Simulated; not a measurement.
Single-point calculation, with input and output: Al8CN8O (part 1 of 2)

- system: Al8CN8O (slab, 18 atoms in the cell)
- method: DFT PBE+D3(BJ), scalar-relativistic, plane waves, PAW, PAW set soft_1, no spin polarisation

The structure derives from an entry of the Crystallography Open Database. Figures and captions count atoms from 1; the log counts them from 0 in places.

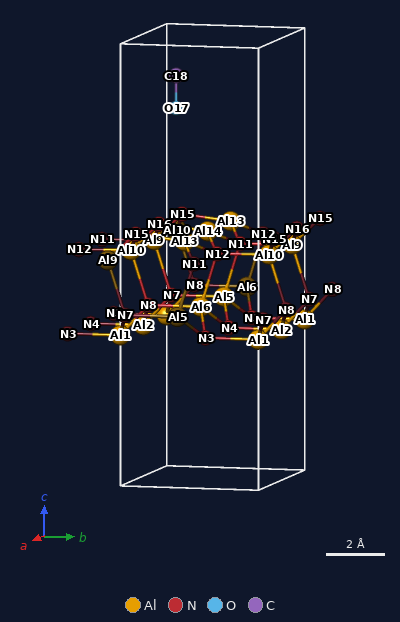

**Figure 1.** The structure as given in the input (ball-and-stick view of the cell of the calculation, with the vacuum cut short, seen slightly off an axis; neighbours outside the cell are drawn fainter; atoms are numbered from 1 in the order of the input).

## Input
```yaml
crystal:
  lattice:
    - [6.2178778036, 0.0, 0.0]
    - [0.0, 4.977806199, 0.0]
    - [0.0, 0.0, 22.5112415694]
  atoms:
    - { symbol: Al, position: [0.0, 0.9984444692, 0.1776889999] }
    - { symbol: Al, position: [0.5, 0.9984444692, 0.1776889999] }
    - { symbol: "N", position: [0.0, 0.6165555308, 0.1776889999] }
    - { symbol: "N", position: [0.5, 0.6165555308, 0.1776889999] }
    - { symbol: Al, position: [0.25, 0.4984444692, 0.2175567856] }
    - { symbol: Al, position: [0.75, 0.4984444692, 0.2175567856] }
    - { symbol: "N", position: [0.25, 0.1165555308, 0.2175567856] }
    - { symbol: "N", position: [0.75, 0.1165555308, 0.2175567856] }
    - { symbol: Al, position: [0.25, 0.9927115318, 0.3022344925] }
    - { symbol: Al, position: [0.75, 0.9927115318, 0.3022344925] }
    - { symbol: "N", position: [0.25, 0.6144481549, 0.3009744962] }
    - { symbol: "N", position: [0.75, 0.6144481549, 0.3009744962] }
    - { symbol: Al, position: [0.0, 0.4640676857, 0.32735354] }
    - { symbol: Al, position: [0.5, 0.4640676857, 0.32735354] }
    - { symbol: "N", position: [0.0, 0.1109285716, 0.335887363] }
    - { symbol: "N", position: [0.5, 0.1109285716, 0.335887363] }
    - { symbol: O, position: [0.125, 0.1109285716, 0.5046919129] }
    - { symbol: C, position: [0.125, 0.1109285716, 0.5557775004] }
basis:
  ecutwfc: 420
kpoints:
  mp_grid: { grid: [5, 6, 1] }
hamiltonian:
  xc: pbe
  pseudopotentials: { kind: paw, paw: { folder: soft_1 } }
  dispersion: d3bj
scf:
  occupations: { method: gaussian, width: 0.05 }
output:
  forces: true
  eigenvalues: true
  write_density: true
  write_potential: true
  elf: true
  volumetric_format: npy
efield:
  axis: 3
  dipole_correction: true
  ramp_width: 0.04
```

Hardware: 1 thread of AMD EPYC (Zen 5), 32 GiB of memory available, shared host.

Run as:
```bash
dft run input.yaml --threads 1 --pin off --max-ram 3072MiB --backend cpu --events-out ev --progress --plain --runs-dir out
```

## The program's output
```
Engine: dft, x86_64-unknown-linux-gnu
Pseudopotentials: kind: paw
Pseudopotential: Al, paw, valence charge 3, recommended cutoff 420 eV (normal), [file]
Pseudopotential: N, paw, valence charge 5, recommended cutoff 420 eV (normal), [file]
Pseudopotential: O, paw, valence charge 6, recommended cutoff 420 eV (normal), [file]
Pseudopotential: C, paw, valence charge 4, recommended cutoff 420 eV (normal), [file]
Functional definition: PBE
  parameter kappa = 0.804
  parameter beta = 0.06672455060314922
  exchange = pbe_x(kappa = kappa, mu = beta*pi^2/3)
  correlation = pbe_c(beta = beta)
Crystal: 18 atoms, lattice volume = 696.754 Å³
Basis set: ecut = 420 eV, 13695 PW (Γ), exchange–correlation on 90×72×320 points (8 copies of the dense FFT grid, shifted against one another)
Bands: 55, of which v1, the nominal top of the filled ones, is band 37 counted from 1 (36 counted from 0)
Symmetry: 1 space group operations
Space group: P1 (ITA 1), of the structure as read, at distance tolerance 8.9e-5 Å
k-points: 16 of 30 (time reversal used)
Non-local potential: Al, projectors of the file, l = 0: 2, l = 1: 2, l = 2: 1
Non-local potential: N, projectors of the file, l = 0: 2, l = 1: 2, l = 2: 1
Non-local potential: O, projectors of the file, l = 0: 2, l = 1: 2, l = 2: 1
Non-local potential: C, projectors of the file, l = 0: 2, l = 1: 2, l = 2: 1
PAW form: soft (Blöchl's): semilocal exchange-correlation on the pseudo side does not see the compensation charge
PAW one-centre angular grid: Al, 110 points (default); XC on 64 Gauss nodes
PAW one-centre angular grid: N, 110 points (default); XC on 64 Gauss nodes
PAW one-centre angular grid: O, 110 points (default); XC on 64 Gauss nodes
PAW one-centre angular grid: C, 110 points (default); XC on 64 Gauss nodes
Initial wavefunctions: pseudopotential atomic-orbital guess
Functional: x = pbe(κ = 0.804, μ = 0.2195149727645171), c = pbe(β = 0.06672455060314922)
SCF iter   1: F=—  HF=-8230.990646 eV  |F-HF|=—  |Δ(HF+E_count)|=         —  Δρ=9.55e-2  dr2=8.69e1  ethr=3.10e-3  p=0.000 e·Å  D=6.25e-7 V/Å  ΔV_dip=-0.00 eV  dr2_dipole=5.68e-2  V_vac-E_F(+/−)=8.76/8.76 eV  ⟨swp⟩=7.6  Hψ=4514  notcnv=0  defer=59
efield: sawtooth ramp at fractional position 0.8467 (placed from the atoms, in the widest stretch of the axis that holds none; the zero of the levels goes with the place), width 0.0400; the density the first Hamiltonian is built on has a dipole p = 0.000 e·Å; the dipole correction subtracts the counter field D = 6.25e-7 V/Å, which shifts the + side's vacuum level by -0.00 eV against the − side's; the planar-averaged density in the ramp window peaks in size at 2.1e-6 e/Å³
preconditioner: auto → Resta (q_TF=auto, 1.878 Å⁻¹)  ε∞=1.8  [insulator: Δε(μ)=3.766 eV  Ē_g=13.353 eV  σ=0.050 eV  W_gap=1.00  n_scr=80 (ndim 8)  ℏωp=11.9 eV  f_vac=0.578  D(μ)=0.00/eV (n_scr^D=0)  ε∞_Penn≈1.8  vacuum switching on, ρ_ref=1.3e-2 e/Å³]
SCF iter   2: F=—  HF=-8206.950835 eV  |F-HF|=—  |Δ(HF+E_count)|=    2.40e1  Δρ=4.62e-2  dr2=9.62e0  ethr=3.10e-3  p=-0.193 e·Å  D=-5.02e-2 V/Å  ΔV_dip=1.13 eV  dr2_dipole=9.04e-2  V_vac-E_F(+/−)=5.33/4.20 eV  ⟨swp⟩=4.0  Hψ=2407  notcnv=0  defer=196
SCF iter   3: F=—  HF=-8204.823029 eV  |F-HF|=—  |Δ(HF+E_count)|=    2.13e0  Δρ=1.63e-2  dr2=1.78e0  ethr=3.10e-3  p=-0.045 e·Å  D=-1.18e-2 V/Å  ΔV_dip=0.27 eV  dr2_dipole=1.32e-2  V_vac-E_F(+/−)=5.42/5.16 eV  ⟨swp⟩=2.9  Hψ=1746  notcnv=0  defer=192
SCF iter   4: F=—  HF=-8204.652231 eV  |F-HF|=—  |Δ(HF+E_count)|=   1.71e-1  Δρ=1.27e-2  dr2=1.31e0  ethr=2.41e-3  p=-0.169 e·Å  D=-4.39e-2 V/Å  ΔV_dip=0.99 eV  dr2_dipole=2.48e-2  V_vac-E_F(+/−)=5.06/4.07 eV  ⟨swp⟩=2.1  Hψ=1711  notcnv=0  defer=194
SCF iter   5: F=—  HF=-8204.413257 eV  |F-HF|=—  |Δ(HF+E_count)|=   2.39e-1  Δρ=2.15e-3  dr2=6.33e-2  ethr=1.77e-3  p=-0.135 e·Å  D=-3.50e-2 V/Å  ΔV_dip=0.79 eV  dr2_dipole=6.50e-3  V_vac-E_F(+/−)=4.84/4.05 eV  ⟨swp⟩=2.8  Hψ=1427  notcnv=0  defer=194
SCF iter   6: F=—  HF=-8204.401165 eV  |F-HF|=—  |Δ(HF+E_count)|=   1.21e-2  Δρ=9.27e-4  dr2=4.69e-3  ethr=8.55e-5  p=-0.087 e·Å  D=-2.27e-2 V/Å  ΔV_dip=0.51 eV  dr2_dipole=5.15e-5  V_vac-E_F(+/−)=4.72/4.21 eV  ⟨swp⟩=2.1  Hψ=1552  notcnv=0  defer=193
SCF iter   7: F=—  HF=-8204.401854 eV  |F-HF|=—  |Δ(HF+E_count)|=   6.89e-4  Δρ=3.37e-4  dr2=1.35e-3  ethr=6.33e-6  p=-0.089 e·Å  D=-2.31e-2 V/Å  ΔV_dip=0.52 eV  dr2_dipole=5.37e-6  V_vac-E_F(+/−)=4.76/4.24 eV  ⟨swp⟩=2.0  Hψ=1283  notcnv=0  defer=193
SCF iter   8: F=—  HF=-8204.401947 eV  |F-HF|=—  |Δ(HF+E_count)|=   9.34e-5  Δρ=1.79e-4  dr2=1.90e-4  ethr=1.82e-6  p=-0.089 e·Å  D=-2.31e-2 V/Å  ΔV_dip=0.52 eV  dr2_dipole=1.38e-6  V_vac-E_F(+/−)=4.74/4.22 eV  ⟨swp⟩=2.0  Hψ=1037  notcnv=0  defer=193
SCF iter   9: F=—  HF=-8204.402027 eV  |F-HF|=—  |Δ(HF+E_count)|=   7.97e-5  Δρ=6.47e-5  dr2=3.06e-5  ethr=2.57e-7  p=-0.089 e·Å  D=-2.32e-2 V/Å  ΔV_dip=0.52 eV  dr2_dipole=7.48e-7  V_vac-E_F(+/−)=4.73/4.21 eV  ⟨swp⟩=2.0  Hψ=1204  notcnv=0  defer=193
SCF iter  10: F=—  HF=-8204.402308 eV  |F-HF|=—  |Δ(HF+E_count)|=   2.81e-4  Δρ=2.13e-5  dr2=2.76e-6  ethr=4.14e-8  p=-0.089 e·Å  D=-2.31e-2 V/Å  ΔV_dip=0.52 eV  dr2_dipole=6.97e-8  V_vac-E_F(+/−)=4.73/4.21 eV  ⟨swp⟩=2.1  Hψ=1232  notcnv=0  defer=193
SCF iter  11: F=—  HF=-8204.402309 eV  |F-HF|=—  |Δ(HF+E_count)|=   1.20e-6  Δρ=1.18e-5  dr2=1.63e-6  ethr=3.73e-9  p=-0.089 e·Å  D=-2.31e-2 V/Å  ΔV_dip=0.52 eV  dr2_dipole=1.45e-7  V_vac-E_F(+/−)=4.73/4.21 eV  ⟨swp⟩=2.1  Hψ=1242  notcnv=0  defer=193
SCF iter  12: F=-8204.402309 eV  HF=-8204.402309 eV  |F-HF|=3.20e-8  |Δ(HF+E_count)|=   6.70e-8  Δρ=2.86e-6  dr2=4.07e-8  ethr=1.35e-10  p=-0.089 e·Å  D=-2.31e-2 V/Å  ΔV_dip=0.52 eV  dr2_dipole=3.00e-11  V_vac-E_F(+/−)=4.73/4.21 eV  ⟨swp⟩=35.4  Hψ=11497  notcnv=0
SCF 1 converged in 12 iterations: F = -8204.402309 eV  dr2 = 4.07e-8
  greatest PAW one-centre occupation: 0.892 electrons in one spin orbital (limit 2), on the O atom at site 16 (counted from 0), in its partial waves of l = 0
```

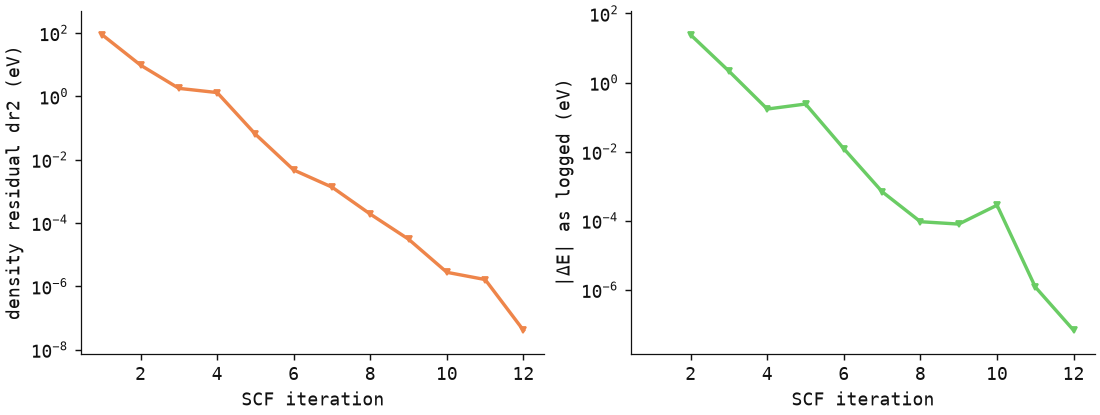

**Figure 2.** Convergence of the self-consistent field: density residual dr2 and size of the energy change against the SCF iteration. The residual falls at every step.

```
WARN: The output density's exchange-correlation potential varies sharply where the density is thin. Do not read a vacuum level from v_tot or v_xc, or from such a field of the output density. On a cell that repeats whose density bears no net charge and no dipole along the vacuum's axis use v_es (v_loc + v_h of the components); under efield.dipole_correction with no amplitude use v_es + v_field, which holds any external_charges[].barrier, or the levels of the report's work_function block, which leave it out; under a non-zero efield.amplitude the vacuum is tilted and has no level; on a cell that repeats and bears such a dipole with no correction it is tilted too, and efield.dipole_correction with no amplitude gives each side of its ramp a level where efield: is served; in a cell that repeats whose density bears a net charge (total_charge, or a fill off its count) it is curved and has none; of a slab under crystal.periodic whose density bears no net charge use v_es, which has a level on each side, short of where the two are joined; of another it falls or rises all the way out and has none; of a slab beside external_charges read slab_vacuum_level instead, which it has where they leave it neutral. The grid or the basis barely resolves most such structure, and the values can differ between equally converged runs; as a rule a tighter scf.convergence.dr2_threshold does not remove it. Where the density itself ripples (under the LDA too) a higher basis.ecutwfc lessens it. The files hold the spikes' plane waves up to the density's cutoff. Files: v_tot_of_output_density and the like, and their columns of v_z.tsv (output.write_potential); v_xc_of_output_density and the like, and their columns of v_comp_z.tsv (output.write_potential_components). Measured: with its Gaussian average of σ = 0.25 Å subtracted twice, the exchange-correlation potential is over 0.1 eV at 4672 of the grid points where the equally averaged density (valence and model cores) is under 1e-3 e/Å³, and 1.64 eV at the most among them, at an averaged density of 7.9e-4 e/Å³. The input density's (outcome.potential() and, of a run that writes arrays, v_tot and v_xc) is over 0.1 eV, so measured, at 4680 points of its own thin density, 1.64 eV at the most. See output.write_potential in the manual, Limitations
SCF converged after 12 iterations
Free energy (F): -8204.402309 eV
Harris-Foulkes:  -8204.402309 eV  (|F-HF|=3.20e-8)
Internal energy: -8204.402309 eV  (E = F + TS)
E sigma→0 (E₀):  -8204.402309 eV
Fermi energy:    -1.092089 eV
Dipole field:    D = -0.023079 V/Å  (p = -0.088867 e·Å, saw-weighted, corrected)
Work function:   Φ+ = 4.7321 eV   Φ− = 4.2126 eV
Levels:          The Fermi level and band energies are counted from a zero that moves with the ramp; work functions are not
```

Timing: the PBE+D3(BJ) single point behind this (18 atoms in its input) needed 44 s on one thread of AMD EPYC 9R45 (Zen 5). The machine was shared, so the time is rough. The program was a development build.
